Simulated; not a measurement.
# B on the O site in Al₂O₃: how the atoms around it move

B on the O site in Al₂O₃, a crystal with space group R3̄c: neutral, in a supercell of 80 atoms whose total spin moment was set to 1 μB. The atoms were relaxed with PBEsol.

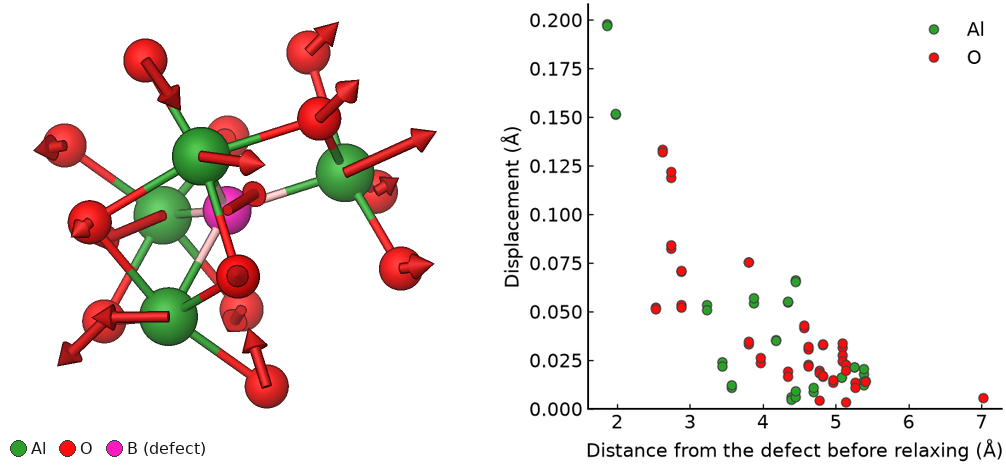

Left: the surroundings of the defect before relaxing, with arrows 8 times as long as the displacements. Right: how far each other atom moves.

The nearest neighbours of the B atom are four Al. Their distance from it grows from 1.92 to 2.06 Å on average. B itself leaves the site's centre by 0.16 Å. The largest displacement of another atom is 0.20 Å; beyond 4.8 Å, half the shortest distance between a defect and its periodic image, no atom moves by more than 0.04 Å.

Run time: 3.3 min on 4 threads of Arm Neoverse V1, shared host (relaxation of atoms, PBEsol, spin-polarised, Al32BO47, 80 atoms, k-mesh 1×1×1, cutoff 420 eV).
